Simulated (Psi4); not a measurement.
# SiO (SMILES O=[Si]): CAM-B3LYP/def2-TZVPPD

What is the vertical singlet–triplet gap of SiO at CAM-B3LYP/def2-TZVPPD? 

The calculation is run with Psi4 1.11.

1 further run of the same task is left out (it didn't finish).

**Experimental background.**

The adiabatic ionisation energy of gaseous SiO is estimated as $11.59 \pm 0.01$ eV from 1+1 REMPI of a laser-ablated plume in a Paul trap, allowing for a lowering of the threshold by the trap field of at most about 17 meV [1]. An earlier photoelectron value, quoted in the same work, is $11.61 \pm 0.01$ eV [1]. The two agree within their uncertainties, though the photoelectron value is reported to disagree with an earlier fit to a Rydberg series [1].

The $A\,^1\Pi \leftarrow X\,^1\Sigma^+$ absorption of SiO in solid neon is a vibrational progression that starts at about 235 nm at 6 K [2] and extends to shorter wavelengths. A very weak progression from laser-vaporised $\mathrm{Mg_2SiO_4}$, also in neon, originates at 234 nm at 6.3 K [3]. In the gas, REMPI places the (5,0) band at 213.977 nm and the (6,0) band at 210.47 nm [1]. These are origins and single vibronic bands, not vertical excitation energies.

The Si–O stretching fundamental in solid neon lies at 1228 $\mathrm{cm^{-1}}$ at 6.3 K [3]; a second study, at 6.5 K, finds 1228.5 $\mathrm{cm^{-1}}$ in one experiment and 1228.0 $\mathrm{cm^{-1}}$ in the others [4]. Anharmonicity puts the harmonic wavenumber of the free molecule roughly 12 $\mathrm{cm^{-1}}$ above its fundamental.

Sources

[1] "IP determination and 1+1 REMPI spectrum of SiO at 210-220 nm with implications for SiO$^{+}$ ion trap loading" (2017, arXiv:1710.08905)
[2] "Formation of silicon oxide grains at low temperature" (2013, arXiv:1312.5517)
[3] "Cold condensation of dust in the ISM" (2015, arXiv:1502.00388)
[4] "Separate silicate and carbonaceous solids formed from mixed atomic and molecular species diffusing in neon ice" (2020, arXiv:2002.10728)

This is context; the session makes no direct comparison.

## 1. The system as given

SiO has 2 atoms, charge 0, and is taken as a singlet. As SMILES, `O=[Si]`. The shape is that of a PBE0-D4/def2-TZVP optimisation.

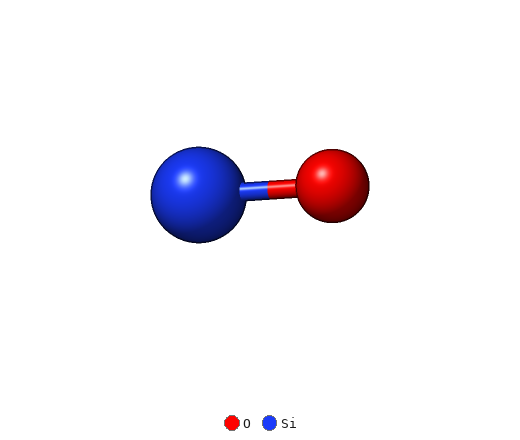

The structure, seen from a chosen angle (oxygen red, silicon blue).

## 2. A single-point energy at CAM-B3LYP/def2-TZVPPD

calc.in reads:

```
memory 1.6 GB

molecule {
  0 1
  O     -0.640700     0.231500    -0.324000
  Si     0.640700    -0.231500     0.324000
  symmetry c1
}

set {
  puream               true
  e_convergence        1e-09
  d_convergence        1e-08
  scf_type             pk
  dft_radial_points    99
  dft_spherical_points 590
}

e_tot, wfn = energy('cam-b3lyp/def2-TZVPPD', return_wfn=True)
```

Command:

```bash
psi4 -i calc.in -o calc.out -n 1
```

calc.out, cut to the lines that bear on the results:

```text
[...]
  Running in c1 symmetry.
[...]
  Nuclear repulsion =   39.283332351226669
[...]
  Multiplicity = 1
[...]
  Nalpha       = 11
  Nbeta        = 11
[...]
    Number of basis functions: 88
[...]
   @RKS iter   1:  -364.47425072097383   -4.59449e-01   9.79014e-03 DIIS/ADIIS
[...]
   @RKS iter  11:  -364.75113762401787   -7.04858e-12   2.84541e-09 DIIS
[...]
    Orbital Energies [Eh]
    ---------------------
    Doubly Occupied:
       1A    -66.223261     2A    -19.185067     3A     -5.385264
       4A     -3.745005     5A     -3.745005     6A     -3.738210
       7A     -1.021761     8A     -0.508096     9A     -0.401323
      10A     -0.401323    11A     -0.376203
[...]
  @RKS Final Energy:  -364.75113762401787
   => Energetics <=
    Nuclear Repulsion Energy =             39.2833323512266688
    One-Electron Energy =                -583.2179742435702110
    Two-Electron Energy =                 201.4531833472428275
    DFT Exchange-Correlation Energy =     -22.2696790789171999
    Empirical Dispersion Energy =           0.0000000000000000
    VV10 Nonlocal Energy =                  0.0000000000000000
    Total Energy =                       -364.7511376240178720
[...]
 Multipole Moments:
 ------------------------------------------------------------------------------------
     Multipole            Electronic (a.u.)      Nuclear  (a.u.)        Total (a.u.)
 ------------------------------------------------------------------------------------
 L = 1.  Multiply by 2.5417464519 to convert [e a0] to [Debye]
 Dipole X            :         -0.0000000            0.0000000           -0.0000000
 Dipole Y            :          0.0000000            0.0000000            0.0000000
 Dipole Z            :          1.2959900            0.0073522            1.3033423
 Magnitude           :                                                    1.3033423
[...]
```

It took 8.4 s on 1 thread of AMD EPYC 7R43 (Zen 3), shared host; peak memory 0.64 GiB.

## 3. The triplet: energy and gradient at UCAM-B3LYP/def2-TZVPPD

osi.py reads:

```python
import psi4

psi4.set_memory('1600 MB')
psi4.set_num_threads(1)
psi4.set_output_file('osi.out', False)

molecule = psi4.geometry("""
0 3
O
Si 1 1.508728
units angstrom
symmetry c1
no_reorient
no_com
""")

options = {'basis': 'def2-TZVPPD', 'reference': 'uks', 'puream': True, 'e_convergence': 1e-09, 'd_convergence': 1e-08, 'scf_type': 'pk', 'dft_radial_points': 99, 'dft_spherical_points': 590, 'maxiter': 200}
psi4.set_options(options)

E, wfn = psi4.gradient("cam-b3lyp", molecule=molecule, return_wfn=True)
psi4.oeprop(wfn, "DIPOLE", "WIBERG_LOWDIN_INDICES", "MULLIKEN_CHARGES", title="CAM-B3LYP")
print('gradient / Eh bohr^-1')
print(E.np.round(6))
print(f'energy = {wfn.energy():.10f} Eh')
```

Command:

```bash
python osi.py
```

osi.out, cut to the lines that bear on the results:

```text
[...]
  Running in c1 symmetry.
[...]
  Nuclear repulsion =   39.283321841339195
[...]
  Multiplicity = 3
[...]
  Nalpha       = 12
  Nbeta        = 10
[...]
    Number of basis functions: 88
[...]
   @UKS iter   1:  -364.29420668232439   -2.79404e-01   9.87167e-03 DIIS/ADIIS
[...]
   @UKS iter  15:  -364.59793394320877   -1.93268e-12   1.78759e-09 DIIS
[...]
   @S^2 Observed:                2.008801850E+00
[...]
  @UKS Final Energy:  -364.59793394320877
   => Energetics <=
    Nuclear Repulsion Energy =             39.2833218413391947
    One-Electron Energy =                -582.4700859515623961
    Two-Electron Energy =                 200.8505990151304275
    DFT Exchange-Correlation Energy =     -22.2617688481160521
    Empirical Dispersion Energy =           0.0000000000000000
    VV10 Nonlocal Energy =                  0.0000000000000000
    Total Energy =                       -364.5979339432087727
[...]
  -Total Gradient:
     Atom            X                  Y                   Z
    ------   -----------------  -----------------  -----------------
       1       -0.000000000034    -0.000000000027     0.048190693988
       2        0.000000000034     0.000000000027    -0.048188276562
[...]
 Multipole Moments:
 ------------------------------------------------------------------------------------
     Multipole            Electronic (a.u.)      Nuclear  (a.u.)        Total (a.u.)
 ------------------------------------------------------------------------------------
 L = 1.  Multiply by 2.5417464519 to convert [e a0] to [Debye]
 Dipole X            :          0.0000000            0.0000000            0.0000000
 Dipole Y            :          0.0000000            0.0000000            0.0000000
 Dipole Z            :          1.0106587            0.0073522            1.0180110
 Magnitude           :                                                    1.0180110
[...]
  Mulliken Charges: (a.u.)
   Center  Symbol    Alpha    Beta     Spin     Total
       1     O     4.39902  3.83859  0.56044 -0.23761
       2    SI     7.60098  6.16141  1.43956  0.23761
   Total alpha = 12.00000, Total beta = 10.00000, Total charge = -0.00000
  Wiberg Bond Indices using Orthogonal Lowdin Orbitals:
  Total Bond Index:
  Irrep: 1 Size: 2 x 2
                 1                   2
[...]
```

Standard output:

```text
gradient / Eh bohr^-1
[[-0.       -0.        0.048191]
 [ 0.        0.       -0.048188]]
energy = -364.5979339432 Eh
```

Run time: 19 s. Hardware: 1 thread of AMD EPYC 7R43 (Zen 3), shared host; peak memory 0.64 GiB.

## 4. What came out

Level: CAM-B3LYP/def2-TZVPPD.

```
                                        quantity          value
                           singlet: total energy  -364.75114 Eh
                          singlet: dipole moment         3.31 D
                            singlet: HOMO energy      -10.24 eV
                            singlet: LUMO energy       -0.96 eV
                          singlet: HOMO–LUMO gap        9.27 eV
                           triplet: total energy  -364.59793 Eh
                          triplet: dipole moment         2.59 D
     triplet: HOMO energy (highest over α and β)       -6.12 eV
      triplet: LUMO energy (lowest over α and β)       -5.15 eV
                                   triplet: ⟨S²⟩          2.009
               triplet: largest force on an atom     2.478 eV/Å
vertical energy of the triplet above the singlet       4.169 eV
```

At this shape the triplet lies 4.17 eV (402 kJ/mol) above the singlet.
